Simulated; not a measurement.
# In₂Bi: a superstructure and its bands

In₂Bi, hexagonal, space group P6₃/mmc (No. 194); a = 5.476 Å and c = 6.540 Å. The primitive cell is twice as large as that of a simpler lattice with three atoms a cell, if the elements that take turns on its sites are counted as one. Each dot is a state; its area is the share of a small-cell state that it holds at that k. Computed with LDA (a plane-wave cutoff of 420 eV and 6 × 6 × 6 k-points). Zero is the Fermi level. Labels are those of the small cell's zone, taken as ideal.

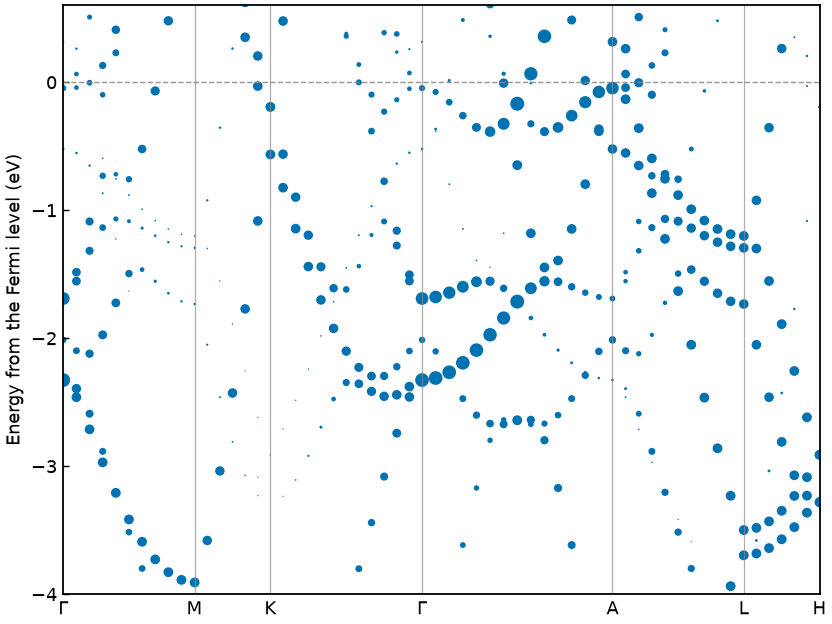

Between −4.0 eV and the Fermi level, 72 % of the weight lies in levels that hold at least 0.8 of a state (levels at one energy counted together), and 12 % in levels under half. The small cell's filled bands are therefore still easy to follow. Deeper bands aren't counted, and may be mixed less or more.

Spin–orbit coupling is left out. It splits the 6p states of Bi by over 1 eV, so the real states there look different.

Cost of the run (SCF, states at listed k-points, bands and DOS, LDA, In2Bi, 6 atoms, k-mesh 6×6×6, cutoff 420 eV, dense mesh 12×12×8): 22 s of wall time on 4 threads of Arm Neoverse V1, shared host.
